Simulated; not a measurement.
Run report: C₂H₄NSn, single-point calculation

System: C₂H₄NSn, multiplicity 2, SMILES [CH3][SnH][C]#N.
Method: UKS B2PLYP (frozen core)/def2-TZVPP.

The geometry comes from this level: PBE0-D4/def2-TZVP.

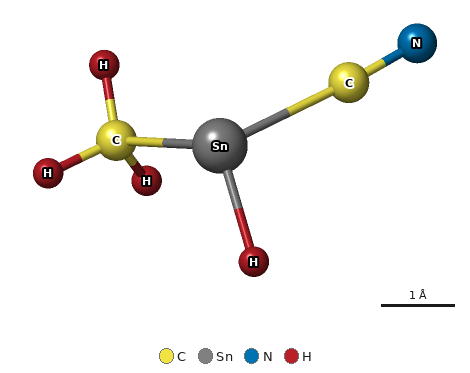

*The structure (ball-and-stick view, seen at a tilt). Sticks mark near contacts.*

Bond lengths as drawn: C–H 1.09 Å, C–N 1.15 Å, C–Sn 2.13 to 2.15 Å and H–Sn 1.72 Å.

## Input file
```yaml
crystal:
  periodic: [false, false, false]
  atoms:
    - {symbol: C, position_ang: [-0.724996, 1.044685, -0.407000]}
    - {symbol: Sn, position_ang: [0.050529, -0.304050, 1.071328]}
    - {symbol: C, position_ang: [1.700629, -1.262940, 0.130695]}
    - {symbol: N, position_ang: [2.643478, -1.731165, -0.343004]}
    - {symbol: H, position_ang: [0.044790, 1.764526, -0.679099]}
    - {symbol: H, position_ang: [-1.596696, 1.563986, -0.012202]}
    - {symbol: H, position_ang: [-1.005552, 0.456591, -1.282204]}
    - {symbol: H, position_ang: [-1.020082, -1.588732, 1.465685]}
basis:
  gaussian: {orbitals: def2-TZVPP}
magnetization: {spin_polarized: true, initial_magnetization: 1}
hamiltonian: {xc: {name: B2PLYP}}
```

Run as:
```bash
dft run in.yaml --threads 4 --pin off --events-out ev --progress --plain --max-ram 10444MiB
```

## What the program printed
```
Functional definition: B2PLYP
  name "B2PLYP"
  cite "Grimme, J. Chem. Phys. 124, 034108 (2006) doi:10.1063/1.2148954"
  cite "Becke, Phys. Rev. A 38, 3098 (1988) doi:10.1103/PhysRevA.38.3098"
  cite "Lee, Yang & Parr, Phys. Rev. B 37, 785 (1988) doi:10.1103/PhysRevB.37.785"
  parameter a = 0.53
  parameter c = 0.27
  exchange = (1 - a)*b88_x + a*exact_x
  correlation = (1 - c)*lyp_c + c*(mp2_os + mp2_ss)
1354 factors; integrals over basis functions are off by at most 8.5e-4 eV
mean field evaluation 1: about -9436.8741 eV, gradient 4.0e1 eV
mean field evaluation 2: about -9437.0171 eV, gradient 4.0e1 eV
mean field evaluation 4: about -9444.0963 eV, gradient 1.1e1 eV
mean field evaluation 8: about -9444.5716 eV, gradient 6.6e-1 eV
mean field evaluation 16: about -9444.5747 eV, gradient 4.9e-3 eV
mean field evaluation 32: about -9444.5747 eV, gradient 4.0e-6 eV
mean field -9444.57465241 eV, -347.0817167136 hartree, gradient 4.0e-6 eV, S^2 0.754215; 0 other end points of the search recorded, 0 dependent functions left out
7 core orbitals not correlated: weight in the atoms' cores, before any rotation towards them, 1.000 or more for the frozen orbitals, at most 0.000 for the correlated occupied ones
reference -9444.57482136 eV, -347.0817229222 hartree; 16, 15 occupied and 176, 177 virtual orbitals, 1354 factors
second order -27.30295125 eV of doubles, -0.00000000 eV of singles
Total energy: -9451.94661820 eV, -347.3526314593 hartree
```

## Key numbers

- outcome: converged
- total energy: −9451.9466 eV
- mean-field energy: −9444.5748 eV
- ⟨S²⟩: 0.754
- SCF solution under orbital rotations: stable
- hardware: 4 threads of Intel Xeon @ 2.80GHz, 23 GiB of memory available, shared host
- wall time: 4.6 s (CPU time 17 s)
- peak memory: 0.61 GiB
